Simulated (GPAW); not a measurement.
**MgF2 (Sellaite): G0W0 with GPAW, start to end**

Wanted: ground state, empty states, screening and self-energy for MgF2 (Sellaite).

Main program and level: GPAW 26.7.0; LDA and many-body steps on it, plane waves.

## (1) The starting structure

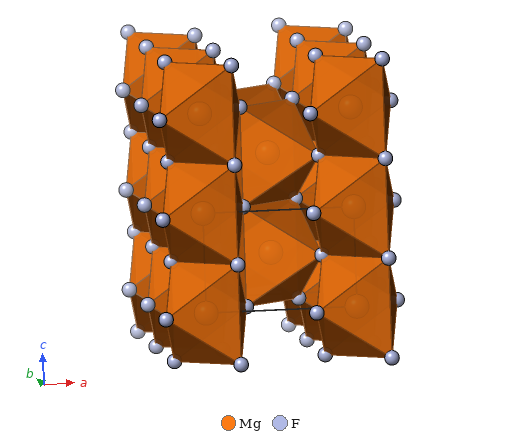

The starting structure, seen slightly off an axis (magnesium orange, fluorine light blue). 1×2×2 cells are drawn. Some periodic images of atoms are drawn too.

As a file:

```
Mg F
1.0
     4.62500    0.00000    0.00000
     0.00000    4.62500    0.00000
     0.00000    0.00000    3.05200
Mg F
2 4
Direct
  0.00000 0.00000 0.00000
  0.50000 0.50000 0.50000
  0.30300 0.30300 0.00000
  0.19700 0.80300 0.50000
  0.69700 0.69700 0.00000
  0.80300 0.19700 0.50000
```

The cell and positions come from the Crystallography Open Database and are kept as given unless a step says otherwise.

## (2) Ground state

This step: GPAW 26.7.0; DFT, LDA, plane waves, PAW.

The ground-state density comes first.

run.py

```python
import json
import numpy as np
from gpaw.mpi import world
from ase import Atoms
from gpaw import GPAW, PW, FermiDirac

atoms = Atoms(['Mg', 'Mg', 'F', 'F', 'F', 'F'],
    cell=[[4.6250000000, 0.0000000000, 0.0000000000],
      [0.0000000000, 4.6250000000, 0.0000000000],
      [0.0000000000, 0.0000000000, 3.0520000000]],
    scaled_positions=[[0.0000000000, 0.0000000000, 0.0000000000],
      [0.5000000000, 0.5000000000, 0.5000000000],
      [0.3030000000, 0.3030000000, 0.0000000000],
      [0.1970000000, 0.8030000000, 0.5000000000],
      [0.6970000000, 0.6970000000, 0.0000000000],
      [0.8030000000, 0.1970000000, 0.5000000000]],
    pbc=(True, True, True))
calc = GPAW(mode=PW(600),
    xc='LDA',
    kpts={'size': (6, 6, 8), 'gamma': True},
    occupations=FermiDirac(0.001),
    nbands=-9,
    convergence={'density': 1e-6, 'bands': -3},
    maxiter=100,
    txt='gs.txt')
atoms.calc = calc
res = {'energy': atoms.get_potential_energy()}
kpts = calc.get_ibz_k_points()
res['kpts'] = kpts
res['eigenvalues'] = [calc.get_eigenvalues(kpt=k) for k in range(len(kpts))]
res['n_electrons'] = calc.get_number_of_electrons()
calc.write('gs.gpw')

if world.rank == 0:
    with open('result.json', 'w') as f:
        json.dump(res, f, default=lambda x: x.tolist())
```

On the command line:

```sh
> mpirun -n 4 gpaw python run.py
```

Numbers of over 12 decimals in the logs are rounded to 6 here.

Log:

```text
__  _  _
 | _ |_)|_||  |
 |__||  | ||/\| - 26.7.0

Input parameters:
  mode=PW(ecut=600.0),
  convergence={'density': 1e-06, 'bands': -3},
  kpts=MonkhorstPack(size=(6, 6, 8), gamma=True),
  maxiter=100,
  nbands=-9,
  occupations=Occupations(name='fermi-dirac', width=0.001, fixmagmom=False),
  xc=XC(name='LDA')
  [... matrices ...]
Diagonalizing LCAO Hamiltonian
Converting LCAO to pw mode
    .----------.
   /|          |
  / |          |
 *  | F        |
 |  .---MgF----.
 | /       F  /
 |/  F       /
 Mg---------*

Atoms  # Å, Bohr magnetons
|   | symbol |        x |        y |        z |    initial magnetic moments |
| 0 |     Mg | 0.000000 | 0.000000 | 0.000000 | ( 0.0000,  0.0000,  0.0000) |
| 1 |     Mg | 2.312500 | 2.312500 | 1.526000 | ( 0.0000,  0.0000,  0.0000) |
| 2 |      F | 1.401375 | 1.401375 | 0.000000 | ( 0.0000,  0.0000,  0.0000) |
| 3 |      F | 0.911125 | 3.713875 | 1.526000 | ( 0.0000,  0.0000,  0.0000) |
| 4 |      F | 3.223625 | 3.223625 | 0.000000 | ( 0.0000,  0.0000,  0.0000) |
| 5 |      F | 3.713875 | 0.911125 | 1.526000 | ( 0.0000,  0.0000,  0.0000) |

Unit cell  # Å
| periodic |        x |        y |        z |  lengths |    angles |
|      yes | 4.625000 | 0.000000 | 0.000000 | 4.625000 | 90.000000 |
|      yes | 0.000000 | 4.625000 | 0.000000 | 4.625000 | 90.000000 |
|      yes | 0.000000 | 0.000000 | 3.052000 | 3.052000 | 90.000000 |

Number of symmetries: 8
Symmetry operations  # r_c * U_cc + t_c -> r_c
|   | kind |            matrix            |
| 0 |  E   |  1, 0, 0,  0, 1, 0,  0, 0, 1 |
| 1 |  σ   |  1, 0, 0,  0, 1, 0,  0, 0,-1 |
| 2 |  σ   |  0, 1, 0,  1, 0, 0,  0, 0, 1 |
| 3 |  C2  |  0, 1, 0,  1, 0, 0,  0, 0,-1 |
| 4 |  σ   |  0,-1, 0, -1, 0, 0,  0, 0, 1 |
| 5 |  C2  |  0,-1, 0, -1, 0, 0,  0, 0,-1 |
| 6 |  C2  | -1, 0, 0,  0,-1, 0,  0, 0, 1 |
| 7 |  i   | -1, 0, 0,  0,-1, 0,  0, 0,-1 |

BZ-sampling:
  Number of BZ points: 288
  Number of IBZ points: 65

  Monkhorst-Pack size: [6, 6, 8]
  Monkhorst-Pack shift: [0.083333, 0.083333, 0.0625]

K-points  # in reciprocal-cell coordinates
|     |                                coordinates |     weight |
|   0 | (  0.00000000,   0.00000000,   0.00000000) | 0.00347222 |
|   1 | (  0.00000000,   0.00000000,   0.12500000) | 0.00694444 |
|   2 | (  0.00000000,   0.00000000,   0.25000000) | 0.00694444 |
|   3 | (  0.00000000,   0.00000000,   0.37500000) | 0.00694444 |
|   4 | (  0.00000000,   0.00000000,   0.50000000) | 0.00347222 |
|   5 | (  0.16666667,  -0.16666667,   0.00000000) | 0.00694444 |
|   6 | (  0.16666667,  -0.16666667,   0.12500000) | 0.01388889 |
|   7 | (  0.16666667,  -0.16666667,   0.25000000) | 0.01388889 |
|   8 | (  0.16666667,  -0.16666667,   0.37500000) | 0.01388889 |
|   9 | (  0.16666667,  -0.16666667,   0.50000000) | 0.00694444 |
| ... |                                            |            |
|  64 | (  0.50000000,   0.50000000,   0.50000000) | 0.00347222 |

Plane wave coefficients: 2200
Cutoff: 600.0 eV

Spin-components: 1 (collinear spins)
Bands:           33
Projectors:      30
Spin-degeneracy: 2
Datatype:        complex128

  Storage: CPU
  Wave functions: 74_165_520 bytes (18_541_380 per core)
  Projectors: 56_186_000 bytes (14_046_500 per core)
  [... matrices ...]
Parallelization:
  kpt:    4
  domain: 1
  band:   1

Density:
  Valence electrons: 48.0
  Components: 1
  Grid points: [27 27 18]
  Charge: 0.0  # |e|

Potential:
  Grid points: [27 27 18]

species:
  Mg:
    name:    Magnesium
    Z:       12.0
    valence: 10
    core:    2
    charge:  0.0  # [|e|]
    compensation charges:
      type: gauss
      rc: 0.33  # [Å]
      lmax: 2
    cutoffs:
      filter: 1.86  # [Å]
      core: 0.54  # [Å]
    projectors
    | kind |    occ | energy [eV] | rcut [Å] |
    |   2s |  2.000 |     -79.291 |    1.090 |
    |   3s |  2.000 |      -4.782 |    1.090 |
    |   2p |  6.000 |     -46.725 |    1.085 |
    |   3p |  0.000 |      -1.374 |    1.085 |
    |    d |        |       0.000 |    1.037 |

    Using partial waves for Mg as LCAO basis

  F:
    name:    Fluorine
    Z:       9.0
    valence: 7
    core:    2
    charge:  0.0  # [|e|]
    compensation charges:
      type: gauss
      rc: 0.20  # [Å]
      lmax: 2
    cutoffs:
      filter: 1.14  # [Å]
      core: 0.74  # [Å]
    projectors
    | kind |    occ | energy [eV] | rcut [Å] |
    |   2s |  2.000 |     -29.647 |    0.635 |
    |   2p |  5.000 |     -11.293 |    0.635 |
    |    s |        |      -2.435 |    0.635 |
    |    p |        |      15.918 |    0.635 |
    |    d |        |       0.000 |    0.635 |

    Using partial waves for F as LCAO basis

Reference energy: -21650.295202  # eV

eigensolver:
  PPCG
  Converge bands: -3
  niter=2

density mixing:
  MSR1-Mixer
  Pratt-step length: 0.05
  Maximum mixing coefficient: 0.75
  Old densities: 10
  SVD Regularization: 0.005
  Good broyden scale: 1.0
  Trust region scale: 1.0
  Backstep threshold: 4.0
  History deletion threshold: 6.0
  Fourier metric: weight=20.0, sigma=0.015

occupation numbers:
  Fermi-Dirac:
    width: 0.0010  # eV

poisson solver:
  ecut: 4800.0  # eV

xc functional:
  name: None

Initialization done in: 2.368 s

convergence criteria:
- Maximum integral of absolute [dens]ity change: 1e-06 electrons / valence electron
- Maximum [total energy] change in last 3 cyles: 0.0005 eV / valence electron
- Maximum integral of absolute [eigenst]ate change: 4e-08 eV^2 / valence electron
maximum number of iterations: 100

SCF iterations
|iter     |     time |      energy | eigst |  dens |
|iter:   1|  |  -36.557708 | +0.58 |       |
|iter:   2|  |  -36.054765 | -0.51 | -1.12 |
|iter:   3|  |  -34.513965 | -0.51 | -1.17 |
|iter:   4|  |  -34.502796 | -2.11 | -1.67 |
|iter:   5|  |  -34.502697c| -2.97 | -1.96 |
|iter:   6|  |  -34.502686c| -4.33 | -3.16 |
|iter:   7|  |  -34.502691c| -5.21 | -3.53 |
|iter:   8|  |  -34.502690c| -5.99 | -4.47 |
|iter:   9|  |  -34.502690c| -6.90 | -4.92 |
|iter:  10|  |  -34.502690c| -7.38 | -5.61 |
|iter:  11|  |  -34.502690c| -8.01c| -6.11c|

Converged in 11 steps
SCF loop duration: 19.048 s (1.732 s/step)
Energy contributions relative to reference atoms: (reference = -21650.295202)
  [... matrices ...]
Energy contributions:
  Kinetic:          32.647816
  Coulomb:         -31.442209
  Zero:              0.562491
  External:          0.000000
  Xc:              -36.270789
  Entropy:          -0.000000
  Spinorbit:         0.000000
  ----------------------------
  Free energy:     -34.502690
  Extrapolated:    -34.502690

dipole moment: (-6.677749, -6.677749, -22.562446)  # |e|*Ang

Fermi level: 1.838
Eigenvalues  # (at kpt = [0.000, 0.000, 0.000])
| band index |      eig [eV] | occ [0-2] |
|          0 |       -70.344 |     2.000 |
|        ... |               |           |
|         16 |        -2.234 |     2.000 |
|         17 |        -2.204 |     2.000 |
|         18 |        -1.539 |     2.000 |
|         19 |        -1.539 |     2.000 |
|         20 |        -1.029 |     2.000 |
|         21 |        -0.618 |     2.000 |
|         22 |        -0.618 |     2.000 |
|         23 |        -0.292 |     2.000 |
|         24 |         6.475 |     0.000 |
[...]
|         28 |        13.751 |     0.000 |
|         29 |        15.183 |     0.000 |
|         30 |        15.302 |     0.000 |
|         31 |        17.811 |     0.000 |
|         32 |        17.829 |     0.000 |

Gap: 6.767 eV
Transition (v -> c):
  (s=0, k=0, n=23, [0.00, 0.00, 0.00]) -> (s=0, k=0, n=24, [0.00, 0.00, 0.00])
No difference between direct/indirect transitions
# Writing to gs.gpw (mode='')
  [... matrices ...]
```

Elapsed: 23 s, on 4 MPI ranks of Arm Neoverse V2, shared host; peak memory 0.77 GiB.

Numbers from this step:

| Item | Value |
| --- | --- |
| total energy | -34.50 eV |
| gap | 6.767 eV |
| k of the valence top | 0, 0, 0 |
| k of the conduction bottom | 0, 0, 0 |
| least direct gap | 6.767 eV |

The gap is direct, at Γ.

## (3) Bands along the symmetry lines

Levels along a band path, at the cheap level, show where the edges lie and whether the meshes to come will hold them.

run.py

```python
import json
import numpy as np
from gpaw.mpi import world
from gpaw import GPAW

path = [[0.000000, 0.000000, 0.000000],
    [0.000000, 0.062500, 0.000000],
    [0.000000, 0.125000, 0.000000],
    [0.000000, 0.187500, 0.000000],
    [0.000000, 0.250000, 0.000000],
    [0.000000, 0.312500, 0.000000],
    [0.000000, 0.375000, 0.000000],
    [0.000000, 0.437500, 0.000000],
    [0.000000, 0.500000, 0.000000],
    [0.062500, 0.500000, 0.000000],
    [0.125000, 0.500000, 0.000000],
    [0.187500, 0.500000, 0.000000],
    [0.250000, 0.500000, 0.000000],
    [0.312500, 0.500000, 0.000000],
    [0.375000, 0.500000, 0.000000],
    [0.437500, 0.500000, 0.000000],
    [0.500000, 0.500000, 0.000000],
    [0.437500, 0.437500, 0.000000],
    [0.375000, 0.375000, 0.000000],
    [0.312500, 0.312500, 0.000000],
    [0.250000, 0.250000, 0.000000],
    [0.187500, 0.187500, 0.000000],
    [0.125000, 0.125000, 0.000000],
    [0.062500, 0.062500, 0.000000],
    [0.000000, 0.000000, 0.000000],
    [0.000000, 0.000000, 0.062500],
    [0.000000, 0.000000, 0.125000],
    [0.000000, 0.000000, 0.187500],
    [0.000000, 0.000000, 0.250000],
    [0.000000, 0.000000, 0.312500],
    [0.000000, 0.000000, 0.375000],
    [0.000000, 0.000000, 0.437500],
    [0.000000, 0.000000, 0.500000],
    [0.000000, 0.062500, 0.500000],
    [0.000000, 0.125000, 0.500000],
    [0.000000, 0.187500, 0.500000],
    [0.000000, 0.250000, 0.500000],
    [0.000000, 0.312500, 0.500000],
    [0.000000, 0.375000, 0.500000],
    [0.000000, 0.437500, 0.500000],
    [0.000000, 0.500000, 0.500000],
    [0.062500, 0.500000, 0.500000],
    [0.125000, 0.500000, 0.500000],
    [0.187500, 0.500000, 0.500000],
    [0.250000, 0.500000, 0.500000],
    [0.312500, 0.500000, 0.500000],
    [0.375000, 0.500000, 0.500000],
    [0.437500, 0.500000, 0.500000],
    [0.500000, 0.500000, 0.500000],
    [0.437500, 0.437500, 0.500000],
    [0.375000, 0.375000, 0.500000],
    [0.312500, 0.312500, 0.500000],
    [0.250000, 0.250000, 0.500000],
    [0.187500, 0.187500, 0.500000],
    [0.125000, 0.125000, 0.500000],
    [0.062500, 0.062500, 0.500000],
    [0.000000, 0.000000, 0.500000],
    [0.000000, 0.500000, 0.000000],
    [0.000000, 0.500000, 0.062500],
    [0.000000, 0.500000, 0.125000],
    [0.000000, 0.500000, 0.187500],
    [0.000000, 0.500000, 0.250000],
    [0.000000, 0.500000, 0.312500],
    [0.000000, 0.500000, 0.375000],
    [0.000000, 0.500000, 0.437500],
    [0.000000, 0.500000, 0.500000],
    [0.500000, 0.500000, 0.000000],
    [0.500000, 0.500000, 0.062500],
    [0.500000, 0.500000, 0.125000],
    [0.500000, 0.500000, 0.187500],
    [0.500000, 0.500000, 0.250000],
    [0.500000, 0.500000, 0.312500],
    [0.500000, 0.500000, 0.375000],
    [0.500000, 0.500000, 0.437500],
    [0.500000, 0.500000, 0.500000]]
calc = GPAW('gs.gpw').fixed_density(kpts=path,
    symmetry='off',
    nbands=34,
    convergence={'bands': 30},
    txt='bands.txt')
res = {}
kpts = calc.get_ibz_k_points()
res['kpts'] = kpts
res['eigenvalues'] = [calc.get_eigenvalues(kpt=k) for k in range(len(kpts))]
res['n_electrons'] = calc.get_number_of_electrons()

if world.rank == 0:
    with open('result.json', 'w') as f:
        json.dump(res, f, default=lambda x: x.tolist())
```

On the command line:

```sh
> mpirun -n 4 gpaw python run.py
```

Log:

```text
Diagonalizing LCAO Hamiltonian
Converting LCAO to pw mode
convergence criteria:
- Maximum integral of absolute [eigenst]ate change: 4e-08 eV^2 / valence electron
maximum number of iterations: 100

SCF iterations
|iter     |     time |      energy | eigst |  dens |
|iter:   1|  |             | +0.74 |       |
|iter:   2|  |             | -0.11 |       |
|iter:   3|  |             | -0.67 |       |
[...]
|iter:  14|  |             | -6.84 |       |
|iter:  15|  |             | -7.37 |       |
|iter:  16|  |             | -7.87c|       |
SCF steps: 16
  __  _  _
 | _ |_)|_||  |
 |__||  | ||/\| - 26.7.0

Input parameters:
  mode=PW(ecut=600.0),
  convergence={'bands': 30},
  gpts=array([27, 27, 18]),
  kpts=KPoints(kpts=array([[0.    , 0.    , 0.    ],
         [0.    , 0.0625, 0.    ],
         [0.    , 0.125 , 0.    ],
         [0.    , 0.1875, 0.    ],
         [0.    , 0.25  , 0.    ],
         [0.    , 0.3125, 0.    ],
         [0.    , 0.375 , 0.    ],
[...]
[0.0625, 0.5   , 0.    ],
[...]
[0.1875, 0.5   , 0.    ],
[...]
[0.3125, 0.5   , 0.    ],
[...]
[0.4375, 0.4375, 0.    ],
[...]
[0.3125, 0.3125, 0.    ],
[...]
[0.1875, 0.1875, 0.    ],
[...]
[0.    , 0.    , 0.0625],
[...]
[0.    , 0.    , 0.1875],
[...]
[0.    , 0.    , 0.3125],
[...]
[0.    , 0.3125, 0.5   ],
[...]
[0.    , 0.4375, 0.5   ],
[...]
[0.3125, 0.5   , 0.5   ],
[...]
[0.4375, 0.5   , 0.5   ],
[...]
[0.1875, 0.1875, 0.5   ],
[...]
[0.0625, 0.0625, 0.5   ],
[...]
[0.5   , 0.5   , 0.25  ],
         [0.5   , 0.5   , 0.3125],
         [0.5   , 0.5   , 0.375 ],
         [0.5   , 0.5   , 0.4375],
         [0.5   , 0.5   , 0.5   ]])),
  maxiter=100,
  nbands=34,
  occupations=Occupations(name='fermi-dirac', width=0.001, fixmagmom=False),
  parallel={},
  symmetry=Symmetry(point_group=False, time_reversal=False),
  xc=XC(name='LDA')
  [... matrices ...]
timing:  # [seconds]
  Total: 0.026  # ━━━━━━━━━━━━━━━━━━━━━━━━━━━━━━━━━━━━━━━━━━━━━━━━━━━━━━━━━━━
```

Run time: 29 s. Hardware: 4 MPI ranks; peak memory 0.85 GiB.

This step gave:

- gap: 6.767 eV
- k of the valence top: 0, 0, 0
- k of the conduction bottom: 0, 0, 0
- least direct gap: 6.767 eV

The gap is 6.767 eV, as in the run before at this level.

Electronic bands along the path, in eV, zero at the top of the highest filled band:

```csv
point,band 21,band 22,band 23,band 24,band 25,band 26,band 27,band 28
Γ,-0.74,-0.33,-0.33,0.00,6.77,11.85,11.85,13.30
X,-0.99,-0.99,-0.39,-0.39,9.18,9.18,13.09,13.09
M,-0.98,-0.98,-0.80,-0.80,10.90,10.90,10.94,10.94
Γ,-0.74,-0.33,-0.33,0.00,6.77,11.85,11.85,13.30
Z,-1.19,-1.19,-0.88,-0.88,11.50,11.50,14.55,14.55
R,-0.75,-0.75,-0.68,-0.68,12.38,12.38,13.11,13.11
A,-0.62,-0.62,-0.49,-0.49,12.90,12.90,12.95,12.95
Z,-1.19,-1.19,-0.88,-0.88,11.50,11.50,14.55,14.55
jump to X,-0.99,-0.99,-0.39,-0.39,9.18,9.18,13.09,13.09
R,-0.75,-0.75,-0.68,-0.68,12.38,12.38,13.11,13.11
jump to M,-0.98,-0.98,-0.80,-0.80,10.90,10.90,10.94,10.94
A,-0.62,-0.62,-0.49,-0.49,12.90,12.90,12.95,12.95
```

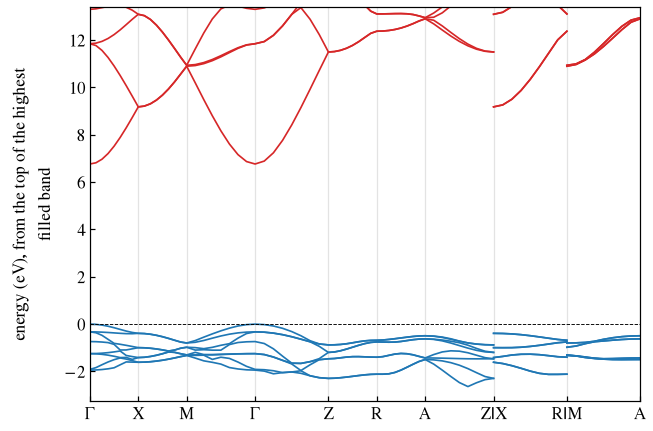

Electronic bands along the path; lines of filled and empty bands in two colours.

## (4) Empty states on the mesh, 4×4×6 mesh, 429 bands

The sums over transitions need many empty states on a uniform mesh; this step solves for them.

run.py

```python
import json
import numpy as np
from gpaw.mpi import world
from gpaw import GPAW

calc = GPAW('gs.gpw').fixed_density(kpts={'size': (4, 4, 6), 'gamma': True},
    parallel={'domain': 1, 'band': 1},
    txt='nscf.txt')
calc.diagonalize_full_hamiltonian(nbands=429)
calc.write('full.gpw', mode='all')
res = {}
kpts = calc.get_ibz_k_points()
res['kpts'] = kpts
res['eigenvalues'] = [calc.get_eigenvalues(kpt=k) for k in range(len(kpts))]
res['n_electrons'] = calc.get_number_of_electrons()

if world.rank == 0:
    with open('result.json', 'w') as f:
        json.dump(res, f, default=lambda x: x.tolist())
```

On the command line:

```sh
> mpirun -n 4 gpaw python run.py
```

Log:

```text
Diagonalizing LCAO Hamiltonian
Converting LCAO to pw mode
convergence criteria:
- Maximum integral of absolute [eigenst]ate change: 4e-08 eV^2 / valence electron
maximum number of iterations: 100

SCF iterations
|iter     |     time |      energy | eigst |  dens |
|iter:   1|  |             | +0.71 |       |
|iter:   2|  |             | -0.30 |       |
|iter:   3|  |             | -0.92 |       |
[...]
|iter:  22|  |             | -7.16 |       |
|iter:  23|  |             | -7.35 |       |
|iter:  24|  |             | -7.48c|       |
SCF steps: 24
  __  _  _
 | _ |_)|_||  |
 |__||  | ||/\| - 26.7.0

Input parameters:
  mode=PW(ecut=600.0),
  convergence={'density': 1e-06, 'bands': -3},
  gpts=array([27, 27, 18]),
  kpts=MonkhorstPack(size=(4, 4, 6), gamma=True),
  maxiter=100,
  nbands=33,
  occupations=Occupations(name='fermi-dirac', width=0.001, fixmagmom=False),
  parallel={'domain': 1, 'band': 1},
  xc=XC(name='LDA')
Matrix size: 2192x2192
# Writing to full.gpw (mode='all')
  [... matrices ...]

timing:  # [seconds]
  Total: 68.019  # ━━━━━━━━━━━━━━━━━━━━━━━━━━━━━━━━━━━━━━━━━━━━━━━━━━━━━━━━━━
```

It took 83 s on 4 MPI ranks; peak memory 2.5 GiB; 5.5 min of CPU time.

This step gave:

```
gap                                                           : 6.767 eV
k of the valence top                                          : 0, 0, 0
k of the conduction bottom                                    : 0, 0, 0
least direct gap                                              : 6.767 eV
k points computed                                             : 28
lowest point of the top converged band, above the valence top : 190.6706 eV
```

On this mesh the gap is 6.767 eV.

(Continued in part 2 of 2.)

[Paths, hosts, dates, memory and timing lines, banners, echoed tables and standing remarks are left out of the program output.]

[Logs are printed without paths, hosts, clocks, repeated set-up lines and the standing remarks that a program may print on its own settings, such as how far it seeks lower states.]

[Runs of the session that timed out or met a known fault of the program may be left out.]

[Hosts, paths, dates, database ids (printed as entryN), source tags and the programs' standing remarks are cut or masked in the printed files.]
